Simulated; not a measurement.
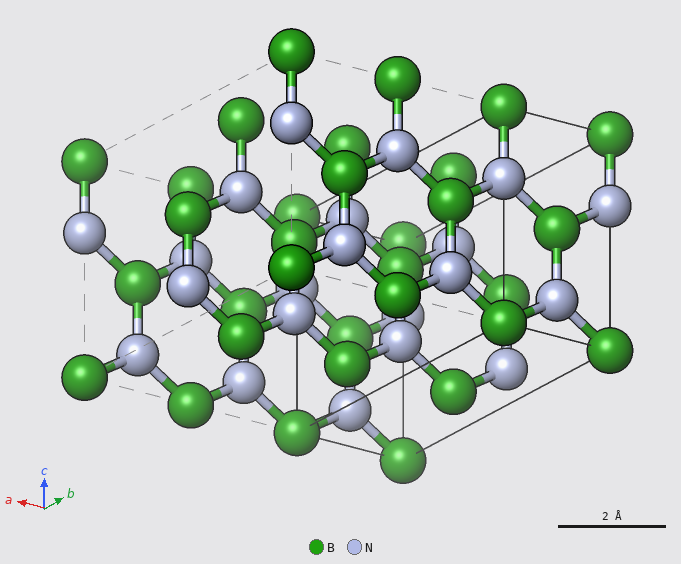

Crystal structure, ball-and-stick style, seen from a general direction. The conventional unit cell (solid box) is repeated to 3×1×1 cells.

BN, space group Fmm2 (No. 42), a = 2.43 Å, b = 6.76 Å, c = 4.36 Å, α = 90.00°, β = 90.00°, γ = 90.00°.

The calculation used an electronic-structure code, DFT r2SCAN, scalar-relativistic, plane waves, PAW, with E_cut = 500 eV, the zone sampled with 10×4×6 points, Gaussian smearing of 0.02 eV, no spin polarisation.

> Predict the gap.

An insulator at this level, with a gap of 3.94 eV.

> Under what pressure is the structure?

The computed pressure is 9.5 GPa (compressed: it would expand). The stress isn't hydrostatic: its largest component is 27.7 GPa.

Origin of the cell: a structure listed in the Materials Project. The cell was then strained or its atoms displaced on purpose. The program was used for an electronic-structure calculation on it.

At this level of theory the cell isn't at rest (compressed, at 10 GPa), so its distances can differ from those at equilibrium, the more so the softer the solid.

Time and hardware: the run behind this (8 atoms in its input, 2 SCF iterations) needed 36 s of wall time on one thread (processor not recorded). Launch command: `dft run input.yaml --threads 1 --pin off --max-ram 1331MiB --backend cpu --events-out ev --progress --plain --runs-dir out`. The program was a development build.
